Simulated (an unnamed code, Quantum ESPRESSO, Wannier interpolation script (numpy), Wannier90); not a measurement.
# CrTe: Hall response at cheaper and tighter settings, part 2 of 2

Cheaper and tighter settings are run for CrTe. Which results move, and what do they cost?

unnamed code; PBE, plane waves, spinors with spin–orbit coupling; Wannier interpolation.

So far. Step 5 (SCF on spinors, the unnamed code): The run ends ferromagnetic, in the typed pattern. Step 5 (SCF on spinors, the unnamed code): Against the run before, the free energy moves by -127 meV an atom.

## 7. Berry-phase sums

Level of this step: Wannier interpolation of PBE plane-wave DFT on spinors with spin-orbit coupling, norm-conserving fully relativistic potentials; rigid bands, intrinsic parts; majority spin along the axis (Wannier interpolation script (numpy)).

The script again builds its own model from the overlaps and sums it.

berry.in

```
seed = w
model = projections
fermi_energy = 13.68578
temperature = 300
threads = 16
electrons = 24
moments = 0.000 0.000 3.208  -0.000 0.000 3.208  -0.000 -0.000 -0.015  -0.000 -0.000 -0.015
meshes = 24 24 18  56 56 42  84 84 63
reduce_mesh = true
outer_window = -0.19 25.54
frozen_window = -0.19 16.69
subspace_iterations = 15
spread_steps = 150
start = atomic
broadening = 0.2
plane = -0.0 -0.5 -0.5  0 1 0  0 0 1
plane_points = 61
node_window = 0.2
node_mesh = 10
tight_binding_limit = true
bands_file = bands.tsv
path = 0 0 0  0.5 0 0  0.33333333 0.33333333 0  0 0 0  0 0 0.5  0.5 0 0.5
check_window = 1.5
```

Started as:

```
> python berry.py berry.in
```

Numbers of over 12 decimals in the logs are rounded to 6 here.

The log of the run:

```text
Wannier interpolation of Berry-phase quantities

 bands 102, functions 40, k-points 48 (4 4 3), neighbours 8
 states in the outer window: 54 to 65; frozen: 34 to 37
 subspace: Omega_I = 59.0742 A^2 after 15 iterations; least singular value of the projections 2.38e-11; spread descent 150 steps; share on the trial orbitals 0.9771
 total spread 74.6724 A^2
   n      centre (A)                     spread (A^2)
   1   -0.0001   -0.0003   -0.0026     4.0077
   2    0.0000    0.0000    0.0056     4.7622
   3    0.0000    0.0002    3.1028     4.0368
   4    0.0000   -0.0003    3.1083     4.7938
   5    0.0004   -0.0003    0.0001     0.9013
   6   -0.0002    0.0000   -0.0001     1.4822
[...]
sums are averaged over 24 operations of the point group (12 with time reversal)
 Fermi level of the model for 24 electrons at 300 K: 13.6816 eV (-4 meV from the typed one)

 bands on the path within 1.5 eV of the Fermi level: miss against the run's own, r.m.s. 47.6 meV, largest 328 meV (1450 levels)
 model ready after 19 s

 anomalous Hall conductivity at the Fermi level (S/cm)
   mesh            T = 0: yz          zx          xy    |  T: yz          zx          xy       seconds   points summed
   24   24   18          0.0         0.0       121.0  |         0.0         0.0       114.9       3.7     10368
   56   56   42          0.0         0.0       289.3  |         0.0         0.0       184.4       3.3      9216
   84   84   63          0.0         0.0       214.4  |         0.0         0.0       192.8       8.5     25344
 mesh 24 24 18: spin Hall z:xy x:yz y:zx      -6.7     167.7     244.3; orbital     583.7     526.2     929.6; Nernst   0.000   0.000  -2.146
 mesh 56 56 42: spin Hall z:xy x:yz y:zx     -34.3     187.2     256.9; orbital     588.0     511.2     909.4; Nernst   0.000   0.000  -1.863
 mesh 84 84 63: spin Hall z:xy x:yz y:zx     -36.8     187.5     256.8; orbital     592.3     501.5     910.6; Nernst   0.000   0.000  -2.102
 without the off-diagonal position elements, mesh 56 56 42, at T:         0.0         0.0       190.4
 largest part removed by the averaging on the shifted mesh 24 24 18 (noise of model and mesh): ahc 62, shc 31, ohc 55

 at the Fermi level, T = 300 K: states below 24.000, density of states 2.374 /eV a cell
 anomalous Nernst conductivity yz zx xy (A/(m K)):     0.000     0.000    -2.102
 plasma energies xx yy zz (eV):    3.754    3.754    4.638
 spin moment of the model (muB):    0.000    0.000    7.396
 orbital moment about the atoms (muB):   0.0000   0.0000  -0.0049
 spin Hall conductivity ((hbar/e) S/cm); rows current, columns field
   x         0.0        0.0        0.0
             0.0        0.0      187.5
             0.0     -256.8        0.0
   y         0.0        0.0     -187.5
             0.0        0.0        0.0
           256.8        0.0        0.0
   z         0.0      -36.8        0.0
            36.8        0.0        0.0
             0.0        0.0        0.0
 orbital (atom-centred) Hall conductivity ((hbar/e) S/cm); rows current, columns field
   x         0.0        0.0        0.0
             0.0        0.0      501.5
             0.0     -910.6        0.0
   y         0.0        0.0     -501.5
             0.0        0.0        0.0
           910.6        0.0        0.0
   z         0.0      592.3        0.0
          -592.3        0.0        0.0
             0.0        0.0        0.0
[...]
curvature map on 61 x 61 points: largest |Omega| x y z (A^2)     1162.0    15941.2    18328.4

 touching points of neighbouring bands within 0.2 eV: 19 found (9 s; the search isn't exhaustive)
    k (fractional)              lower band  E-EF (eV)  Chern number
  -0.1415  -0.2620   0.0087       24       0.050 line or unresolved
  -0.2932  -0.1096   0.0481       24      -0.098 line or unresolved
  -0.4165   0.4170  -0.4399       24       0.117 line or unresolved
   0.0957  -0.3814  -0.0846       24      -0.131 line or unresolved
  -0.3905  -0.4072  -0.1292       24       0.031 line or unresolved
  -0.4803   0.4785   0.4343       24       0.118 line or unresolved
  -0.3729   0.4927   0.2850       24       0.158 line or unresolved
   0.4953   0.0017   0.4335       24       0.118 line or unresolved
  -0.0024   0.4480   0.4392       24       0.121 line or unresolved
  -0.2833   0.3973   0.0101       24      -0.083 line or unresolved
   0.3937   0.0149  -0.3567       24      -0.095 line or unresolved
   0.4068   0.2591   0.0036       24      -0.080 line or unresolved
   0.3926  -0.2665  -0.0371       24      -0.009 line or unresolved
   0.3819   0.3584  -0.0002       24      -0.140 line or unresolved
   0.3672   0.3747   0.0123       24      -0.140 line or unresolved
   0.2160   0.3939  -0.0768       24      -0.036 line or unresolved
  -0.2481  -0.3135  -0.0008       24      -0.034 line or unresolved
   0.0144   0.3434  -0.4810       24       0.069       -1
  -0.0105   0.3569  -0.4954       24       0.062       -1

 done after 53 s
```

Wall time 53 s (16 threads of Arm Neoverse V2, shared host); peak memory 0.4 GiB.

The model follows the run's bands within 1.5 eV of the Fermi energy to 48 meV r.m.s. and 328 meV at worst, inside the 50 and 400 meV that were set as limits.

On the meshes from coarse to fine the Hall conductivity along the spin axis at 300 K reads 115, 184 and 193 S/cm. The last step changes it by about 4 %.

On the meshes from coarse to fine the spin Hall component z:xy at 300 K reads -7, -34 and -37 (hbar/e) S/cm. The last step changes it by about 7 %.

## 8. SCF on spinors, the unnamed code

The chain is run anew with the cutoff, the self-consistent mesh, the Wannier mesh and the top of the frozen window raised together, so their effects aren't told apart.

Starting order: parallel moments, majority spin along (0.00, 0.00, 1.00).

input.yaml

```yaml
crystal:
  lattice:
    - [3.981, 0.0, 0.0]
    - [-1.9905, 3.4476471325, 0.0]
    - [0.0, 0.0, 6.211]
  atoms:
    - { symbol: Cr, position: [0.0, 0.0, 0.0], spin: 3.0, spin_axis: [0.0, 0.0, 1.0] }
    - { symbol: Cr, position: [0.0, 0.0, 0.5], spin: 3.0, spin_axis: [0.0, 0.0, 1.0] }
    - { symbol: Te, position: [0.3333333333, 0.6666666667, 0.25] }
    - { symbol: Te, position: [0.6666666667, 0.3333333333, 0.75] }
kpoints:
  mp_grid: { grid: [8, 8, 5] }
  band_path:
    path:
      - [0.0, 0.0, 0.0]
      - [0.5, 0.0, 0.0]
      - [0.3333333333, 0.3333333333, 0.0]
      - [0.0, 0.0, 0.0]
      - [0.0, 0.0, 0.5]
      - [0.5, 0.0, 0.5]
    npoints: 15
scf:
  occupations: { method: fermi_dirac, width: 0.05 }
  n_extra_bands: 18
  max_iter: 120
hamiltonian:
  xc: pbe
  pseudopotentials: { kind: nc_fr }
magnetization:
  noncollinear: true
  spin_orbit: true
basis:
  ecutwfc: 1280.0
output:
  write_bands: true
  eigenvalues: true
checkpoint:
  write: ck
```

Started as:

```
> dft run input.yaml --threads 16 --pin off --max-ram 30720MiB --backend cpu --events-out ev --progress --plain --runs-dir out
```

The log of the run:

```text
[...]
Crystal: 4 atoms, lattice volume = 85.246 Å³
Basis set: ecut = 1280 eV, 8923 PW (Γ)
Bands: 78, of which v1, the nominal top of the filled ones, is band 60 counted from 1 (59 counted from 0)
Symmetry: 12 space group operations + 12 with time reversal
[...]
k-points: 30 of 320 (time reversal used)
Projection manifold: j_resolved (fully-relativistic pseudo-atomic orbitals)
[...]
k-point 0: bands = [... 56 lower, 12.9706, 13.3610, 13.3800, 13.3872, 13.4245, 14.2735, 14.2818, 14.4766, ... 14 higher]
  k-point 1: bands = [... 56 lower, 12.7211, 13.0964, 13.1696, 13.5411, 13.8702, 14.3707, 14.3783, 14.9221, ... 14 higher]
  k-point 2: bands = [... 56 lower, 12.1659, 12.5288, 14.0204, 14.4139, 14.4251, 14.6458, 14.6518, 14.7901, ... 14 higher]
  k-point 29: bands = [... 56 lower, 12.3120, 12.4428, 12.6485, 12.9128, 14.5485, 14.7439, 14.8783, 15.0601, ... 14 higher]
[key lines of the parts left out:]
SCF converged after 13 iterations
Magnetization: |M| = 7.4347 μB,  M = (-0.0000, +0.0000, +7.4347) μB
Free energy (F): -10543.269589 eV
Fermi energy:    13.679514 eV
```

Run time: 62 s. Hardware: 16 threads; peak memory 7.5 GiB.

Numbers from this step:

```yaml
fermi_energy: 13.68 eV
magnetization: 7.435 μB
```

The run ends ferromagnetic, in the typed pattern.

Against the run before, the free energy moves by -24 meV an atom.

## 9. The Wannier set

The Wannier step is made anew for this run.

Trial orbitals: Cr 4s, Cr 3d, Te 5s and Te 5p (40 spinor functions). The windows are counted from the Fermi energy of the run before: outer to 12.1 eV above it, frozen to 3.1 eV.

input.yaml, the sections that differ from step 8:

```yaml
kpoints:
  mp_grid: { grid: [8, 8, 5] }
checkpoint:
  read: ck
  post_process_only: true
output:
  wannier:
    kmesh: [5, 5, 3]
    projections:
      - { species: Cr, l: s, shell: 4 }
      - { species: Cr, l: d, shell: 3 }
      - { species: Te, l: s, shell: 5 }
      - { species: Te, l: p, shell: 5 }
    seedname: w
    disentanglement: { window: [-0.19, 25.76], frozen_window: [-0.19, 16.74] }
# crystal, scf, hamiltonian, magnetization, basis: as in step 8
```

The log of the run:

```text
[...]
Crystal: 4 atoms, lattice volume = 85.246 Å³
Basis set: ecut = 1280 eV, 8923 PW (Γ)
Bands: 78, of which v1, the nominal top of the filled ones, is band 60 counted from 1 (59 counted from 0)
Symmetry: 12 space group operations + 12 with time reversal
[...]
k-points: 30 of 320 (time reversal used)
Projection manifold: j_resolved (fully-relativistic pseudo-atomic orbitals)
[...]
--- Band table (eV; the first three rows and the last of 30) ---
  k-point 0: bands = [... 56 lower, 12.9706, 13.3610, 13.3800, 13.3872, 13.4245, 14.2735, 14.2818, 14.4766, ... 14 higher]
  k-point 1: bands = [... 56 lower, 12.7211, 13.0964, 13.1696, 13.5411, 13.8702, 14.3707, 14.3783, 14.9221, ... 14 higher]
  k-point 2: bands = [... 56 lower, 12.1659, 12.5288, 14.0204, 14.4139, 14.4251, 14.6458, 14.6518, 14.7901, ... 14 higher]
  k-point 29: bands = [... 56 lower, 12.3120, 12.4428, 12.6485, 12.9128, 14.5485, 14.7439, 14.8783, 15.0601, ... 14 higher]
[key lines of the parts left out:]
Magnetization: |M| = 7.4347 μB,  M = (-0.0000, +0.0000, +7.4347) μB
Free energy (F): -10543.269589 eV
Fermi energy:    13.679514 eV
```

It took 3 min on 16 threads; peak memory 8.4 GiB; 46 min of CPU time.

The run warns that some states missed the solver's threshold; the test on the path below shows whether that reached the model.

The run wrote the overlaps, projections and energies for the next step.

## 10. Berry-phase sums

The script again builds its own model from the overlaps and sums it.

berry.in

```
seed = w
model = projections
fermi_energy = 13.67951
temperature = 300
threads = 16
electrons = 24
moments = 0.000 0.000 3.187  -0.000 0.000 3.187  -0.000 -0.000 -0.019  -0.000 -0.000 -0.019
meshes = 30 30 18  60 60 36  90 90 54
reduce_mesh = true
outer_window = -0.19 25.53
frozen_window = -0.19 17.65
subspace_iterations = 15
spread_steps = 150
start = atomic
broadening = 0.05
plane = -0.5 -0.5 -0.0  1 0 0  0 1 0
plane_points = 61
node_window = 0.2
node_mesh = 10
tight_binding_limit = true
bands_file = bands.tsv
path = 0 0 0  0.5 0 0  0.33333333 0.33333333 0  0 0 0  0 0 0.5  0.5 0 0.5
check_window = 1.5
```

Started as:

```
> python berry.py berry.in
```

The log of the run:

```text
Wannier interpolation of Berry-phase quantities

 bands 102, functions 40, k-points 75 (5 5 3), neighbours 8
 states in the outer window: 57 to 65; frozen: 37 to 39
 subspace: Omega_I = 68.9356 A^2 after 15 iterations; least singular value of the projections 4.48e-12; spread descent 133 steps; share on the trial orbitals 0.9545
 total spread 104.2999 A^2
   n      centre (A)                     spread (A^2)
   1   -0.0035   -0.0056   -0.1404     9.4261
   2    0.0143    0.0085    0.5576     8.6528
   3    0.0262   -0.0086    2.8924     9.5113
   4   -0.0079    0.0151    3.8985     8.0595
   5    0.0006   -0.0002   -0.0052     0.9162
   6   -0.0010    0.0004    0.0802     1.6638
[...]
sums are averaged over 24 operations of the point group (12 with time reversal)
 Fermi level of the model for 24 electrons at 300 K: 13.6578 eV (-22 meV from the typed one)

 bands on the path within 1.5 eV of the Fermi level: miss against the run's own, r.m.s. 28.9 meV, largest 146 meV (1480 levels)
 model ready after 26 s

 anomalous Hall conductivity at the Fermi level (S/cm)
   mesh            T = 0: yz          zx          xy    |  T: yz          zx          xy       seconds   points summed
   30   30   18          0.0         0.0       163.9  |         0.0         0.0        98.6       4.9     16200
   60   60   36          0.0         0.0       107.1  |         0.0         0.0        66.9       3.5      9975
   90   90   54          0.0         0.0       319.5  |         0.0         0.0        90.5       8.2     27750
 mesh 30 30 18: spin Hall z:xy x:yz y:zx      22.2      30.6     175.7; orbital     602.1     637.0     804.3; Nernst   0.000   0.000  -1.414
 mesh 60 60 36: spin Hall z:xy x:yz y:zx      12.8      12.9     165.4; orbital     580.2     627.4     789.4; Nernst   0.000   0.000  -1.794
 mesh 90 90 54: spin Hall z:xy x:yz y:zx       5.3      18.4     168.6; orbital     587.0     605.9     800.6; Nernst   0.000   0.000  -1.800
 without the off-diagonal position elements, mesh 60 60 36, at T:         0.0         0.0        69.8
 largest part removed by the averaging on the shifted mesh 30 30 18 (noise of model and mesh): ahc 21, shc 41, ohc 18

 at the Fermi level, T = 300 K: states below 24.000, density of states 2.274 /eV a cell
 anomalous Nernst conductivity yz zx xy (A/(m K)):     0.000     0.000    -1.800
 plasma energies xx yy zz (eV):    3.506    3.506    4.308
 spin moment of the model (muB):    0.000    0.000    7.397
 orbital moment about the atoms (muB):   0.0000   0.0000  -0.0038
 spin Hall conductivity ((hbar/e) S/cm); rows current, columns field
   x         0.0        0.0        0.0
             0.0        0.0       18.4
             0.0     -168.6        0.0
   y         0.0        0.0      -18.4
             0.0        0.0        0.0
           168.6        0.0        0.0
   z         0.0        5.3        0.0
            -5.3        0.0        0.0
             0.0        0.0        0.0
 orbital (atom-centred) Hall conductivity ((hbar/e) S/cm); rows current, columns field
   x         0.0        0.0        0.0
             0.0        0.0      605.9
             0.0     -800.6        0.0
   y         0.0        0.0     -605.9
             0.0        0.0        0.0
           800.6        0.0        0.0
   z         0.0      587.0        0.0
          -587.0        0.0        0.0
             0.0        0.0        0.0
[...]
curvature map on 61 x 61 points: largest |Omega| x y z (A^2)   109745.3   153559.3     1254.5

 touching points of neighbouring bands within 0.2 eV: 25 found (11 s; the search isn't exhaustive)
    k (fractional)              lower band  E-EF (eV)  Chern number
  -0.3111  -0.0988   0.0605       24      -0.175 line or unresolved
   0.0942  -0.4035  -0.1451       24      -0.135 line or unresolved
   0.4976   0.0134   0.4099       25       0.189 line or unresolved
   0.0069  -0.3887   0.3998       24       0.058 line or unresolved
  -0.3888   0.3853   0.3951       24       0.041 line or unresolved
  -0.1034   0.3721  -0.1043       24      -0.067 line or unresolved
   0.0029  -0.3802  -0.3483       24      -0.067 line or unresolved
   0.2751   0.1176   0.0383       24      -0.063 line or unresolved
  -0.4355  -0.4479  -0.2913       24       0.110       +1
  -0.0269  -0.3550  -0.3056       24      -0.129 line or unresolved
   0.0829   0.3992  -0.3533       24       0.086       +1
  -0.4769  -0.1013   0.3200       24       0.090 line or unresolved
  -0.4304  -0.1037  -0.3168       24       0.096 line or unresolved
  -0.3863  -0.3773   0.0067       24      -0.016       -1
   0.4026   0.4038  -0.1224       24       0.030 line or unresolved
  -0.3393   0.4440  -0.0684       24      -0.175 line or unresolved
   0.4001   0.0032   0.4458       24       0.186 line or unresolved
   0.4110   0.0275  -0.4252       24       0.151 line or unresolved
   0.4163  -0.3383   0.2274       24      -0.127 line or unresolved
  -0.0323   0.3753   0.2854       24      -0.146 line or unresolved
  -0.0001   0.3176  -0.3816       23      -0.198       -1
   0.3275  -0.0004   0.4250       23      -0.077 line or unresolved
  -0.0058   0.3443   0.5000       24       0.167       -1
   0.3485  -0.0054  -0.4997       24       0.154       -1
  -0.2361  -0.3794  -0.0193       24      -0.014       +1

 done after 64 s
```

Run time: 65 s. Hardware: 16 threads; peak memory 0.56 GiB.

Counting electrons on the dense mesh moves the Fermi energy by -22 meV from the typed one; the mesh and smearing of the self-consistent run and the miss of the model all enter. All sums of the script use the moved value.

The model follows the run's bands within 1.5 eV of the Fermi energy to 29 meV r.m.s. and 146 meV at worst, inside the 50 and 400 meV that were set as limits.

On the meshes from coarse to fine the Hall conductivity along the spin axis at 300 K reads 99, 67 and 90 S/cm. The last step changes it by about 26 %, so the sum is not converged.

On the meshes from coarse to fine the spin Hall component z:xy at 300 K reads 22, 13 and 5 (hbar/e) S/cm. The value is small, and the last step changes it by about 8.

## 11. The runs together

| run | Hall conductivity along the spin axis (S/cm) | spin Hall conductivity ((hbar/e) S/cm) | miss along the path near the Fermi energy, r.m.s. (eV) | core-minutes |
| --- | --- | --- | --- | --- |
| 1020 eV, SCF 6×6×4, Wannier 4×4×3 | 193 | -37 | 0.0476 | 39 |
| 1280 eV, SCF 8×8×5, Wannier 5×5×3 | 90 | 5 | 0.0289 | 82 |

The runs together. Table of anomalous Hall conductivity by shift of the Fermi energy, zero at the neutral filling:

| shift of the Fermi energy (eV) | 1020 eV, SCF 6×6×4, Wannier 4×4×3 (S/cm) | 1280 eV, SCF 8×8×5, Wannier 5×5×3 (S/cm) |
| --- | --- | --- |
| -1.4 | -394 | -331 |
| -1.2 | -216 | -375 |
| -1.0 | -349 | -226 |
| -0.8 | -492 | -529 |
| -0.6 | -260 | -287 |
| -0.4 | -239 | -428 |
| -0.2 | -309 | -306 |
| 0.0 | 193 | 90.5 |
| 0.2 | -115 | -90.9 |
| 0.4 | -526 | -531 |
| 0.6 | -521 | -575 |
| 0.8 | -575 | -470 |
| 1.0 | -1192 | -1010 |
| 1.2 | -914 | -711 |
| 1.4 | -450 | -746 |

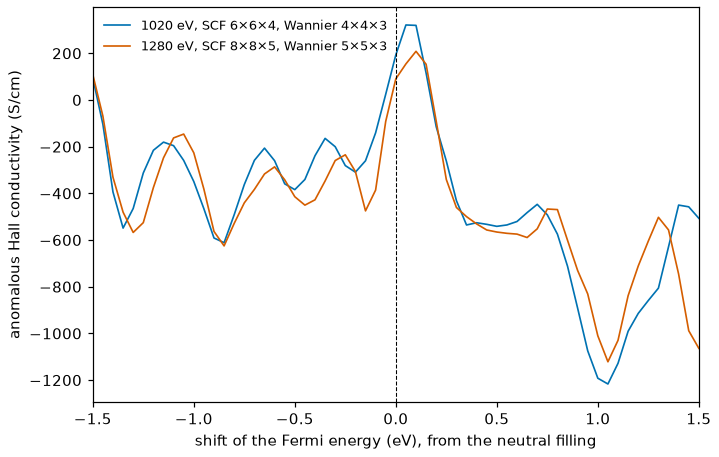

Anomalous Hall conductivity, plotted against shift of the Fermi energy.

## 12. Summary of results

* Hall conductivity along the spin axis, 1020 eV, SCF 6×6×4, Wannier 4×4×3: 193 S/cm, in doubt
* Hall conductivity along the spin axis, 1280 eV, SCF 8×8×5, Wannier 5×5×3: 90 S/cm, in doubt

What this shows: Runs whose values don't stand are left out. From the first to the last of the runs compared the Hall conductivity along the spin axis goes from 193 to 90 S/cm, at 2.1 times the cost; the last two still differ by 103, so even the tightest is not shown to be converged. In doubt for 1020 eV, SCF 6×6×4, Wannier 4×4×3: the Hall value (on a common mesh another Wannier model of this state gives -76.4 against 184 for one component; a trial orbital is missing at some k-point) and the spin Hall value (on the coarsest mesh the averaging over the point group removed a part that isn't small against it; on a common mesh the model from a second program gives -103 against -36.8 for one component; a trial orbital is missing at some k-point). In doubt for 1280 eV, SCF 8×8×5, Wannier 5×5×3: the Hall value (not converged in the mesh; a trial orbital is missing at some k-point) and the spin Hall value (on the coarsest mesh the averaging over the point group removed a part that isn't small against it; a trial orbital is missing at some k-point). The spin Hall value goes -37? → 5? (? marks a value in doubt). Some of the Wannier steps also ran the program's own minimisation, which adds to their cost and isn't used in the sums. The net moment goes 7.50 → 7.43 μB, and the miss along the path 48 → 29 meV. Only the intrinsic part is computed; wherever there are carriers, scattering adds side-jump and skew parts of either sign. The typed magnetic state was kept; it was not shown to be the lowest, and a real sample may order otherwise.

[Logs and program files are shortened in this print: banners, set-up blocks, solver, clock and traceback lines can be left out without a mark of their own.]

[Logs are printed without paths, hosts, clocks, repeated set-up lines and the standing remarks that a program may print on its own settings, such as how far it seeks lower states.]

[Hosts, paths, dates, database ids (printed as entryN), source tags and the programs' standing remarks are cut or masked in the printed files.]

[Where a cell is said to come from a database of computed structures, the database is the Materials Project.]

[Lattice constants of own cells that a recipe calls measured were typed without a cited source.]

[This study's Quantum ESPRESSO runs used version 7.5.]
